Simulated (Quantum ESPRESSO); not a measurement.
# Zone-centre vibrations of KF

Carobbiite (KF) in the cubic space group Fm3̄m, a = 5.416 Å. Zone-centre modes computed with PBE in Quantum ESPRESSO (a plane-wave cutoff of 1143 eV and 6 × 6 × 6 k-points), at the computed lattice constants. Each line is drawn with a width of 10 cm⁻¹, chosen for the plot; the lines are those of transverse modes, and the longitudinal ones of polar modes lie higher.

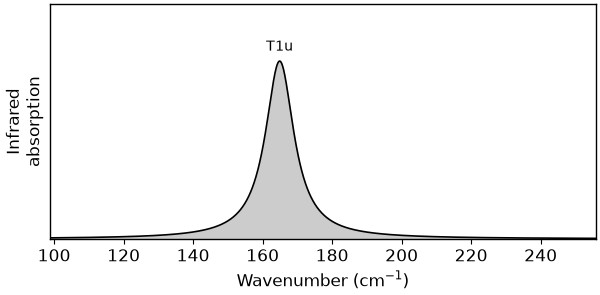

With two atoms in the primitive cell there are 3 optical modes. The two transverse ones lie at 164.9 cm⁻¹; the longitudinal one is lifted by its electric field.

Measured cost of this study's runs, whether or not they are used above (PBE, KF, 2 atoms, k-mesh 6×6×6, cutoff 84 Ry), on shared hosts:

| program | run | hardware | wall time |
| --- | --- | --- | --- |
| Quantum ESPRESSO's pw.x | SCF | 4 MPI ranks of Intel Xeon at 2.50GHz (Skylake/Cascade Lake) | 13 s |
| Quantum ESPRESSO's ph.x | phonons by linear response | 4 MPI ranks of Intel Xeon at 2.50GHz (Skylake/Cascade Lake) | 3.3 min |
| Quantum ESPRESSO's dynmat.x | zone-centre modes, IR and Raman | 1 thread of Intel Xeon at 2.50GHz (Skylake/Cascade Lake) | 0.76 s |

Each time is that of one step. Some steps read the files of earlier runs, which need not all be listed here.

[This study's Quantum ESPRESSO runs used version 7.5.]
